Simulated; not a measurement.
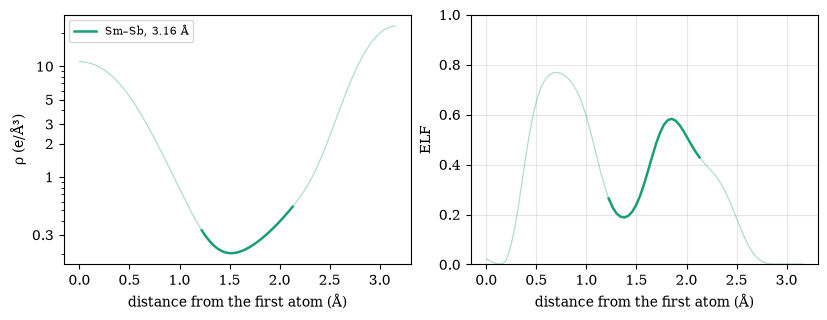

Figure. SmSb. Valence electron density and electron localisation function along straight lines between neighbouring atoms. Thin, pale parts lie inside the atomic spheres.

Space group Fm-3m; the SCF solution may not be the lowest one; no Hubbard U on the f states and no spin–orbit coupling; spin-polarised.

Method: Kohn-Sham DFT of a periodic cell, PBEsol, built-in PAW.

The density is the valence pseudo-density of a PAW calculation; it isn't the true density close to the nuclei.

```
Sm Sb
1.0
     6.31004    0.00000    0.00000
     0.00000    6.31004    0.00000
     0.00000    0.00000    6.31004
Sm Sb
4 4
Cartesian
  3.1550 0.0000 0.0000
  0.0000 3.1550 0.0000
  0.0000 0.0000 3.1550
  3.1550 3.1550 3.1550
  0.0000 0.0000 0.0000
  3.1550 3.1550 0.0000
  3.1550 0.0000 3.1550
  0.0000 3.1550 3.1550
```

What can be read from the curves?

Sm–Sb (3.16 Å): the density is about 0.21 e/Å³ at the midpoint; the ELF peaks at about 0.60 in the valence shell of Sb, 1.3 Å from its nucleus, and drops to about 0.20 between the two atoms: no shared electron pair shows on this line.

Time and hardware: the PBEsol cell relaxation behind this (2 atoms in its input) took 7.4 s of wall time on 2 threads of Intel Xeon Platinum 8488C (Sapphire Rapids), with a peak memory of 0.46 GiB. The host was shared, so the time is rough. The program was a development build.
